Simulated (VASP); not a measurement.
# In₂Au: electron bands, by element

In₂Au (space group Fm3̄m, No. 225); a = 6.588 Å. Computed with LDA in VASP (8 × 8 × 8 k-points). The size of the dots shows how much of each state lies on each element, as shares of the weight projected on atoms.

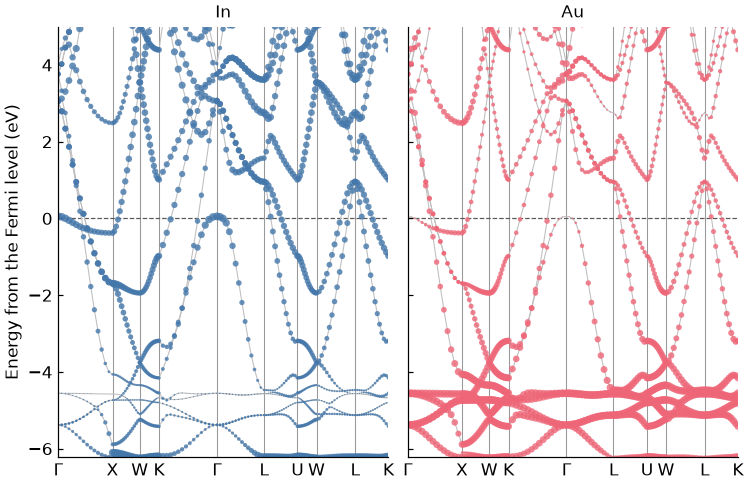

Within 0.3 eV of the Fermi level the states on these lines have 73 % of their weight on In and 27 % on Au. The run leaves out spin–orbit coupling, which for Au and In splits and shifts bands noticeably.

Measured cost: 30 s on 4 MPI ranks of Intel Xeon Platinum 8559C (Emerald Rapids), shared host (VASP, SCF and bands, LDA, In2Au, 3 atoms, k-mesh 8×8×8, cutoff 400 eV).
